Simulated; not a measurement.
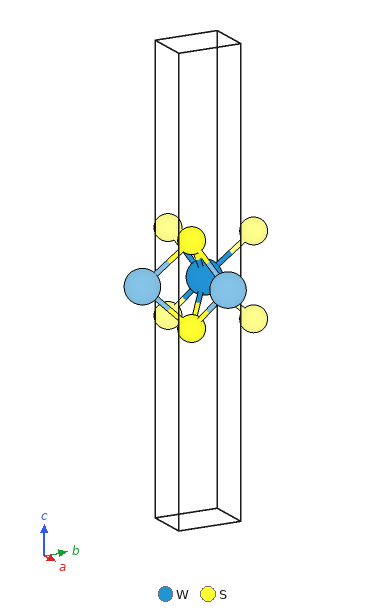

View slightly off an axis, drawn as a ball-and-stick model. Thin lines show the simulation cell, with boundary atoms drawn in all their periodic places. Periodic images bonded to atoms of the box are shown as well, in fainter colours. Cell: a = 3.024 Å, b = 3.024 Å, c = 16.527 Å, α = 90.00°, β = 90.00°, γ = 120.00°.

In words:

The structure is one of WS2. The cell comprises 1 formula unit: 1 W, 2 S. About every W there are six S in a trigonal prismatic arrangement at about 2.3 Å. Around each S lie three W in a trigonal pyramidal arrangement at about 2.3 Å. Not all metal-metal contacts are counted. The bonds build WS2 layers parallel to (001).

The structure comes from a structure listed in the Materials Project. The cell was then strained or its atoms displaced on purpose. An electronic-structure calculation with the program was run on it.

At this level of theory the run's own cell isn't at rest (compressed, at 8 GPa and forces up to 2.2 eV/Å), so its distances can differ from those at equilibrium, the more so the softer the solid.

Time and hardware: the PBEsol+D3(BJ) single point behind this (3 atoms in its input) needed 9.6 s (wall time) on one thread of Arm Neoverse V1, with a peak memory of 0.35 GiB. The host was shared with other jobs. The program was a development build.
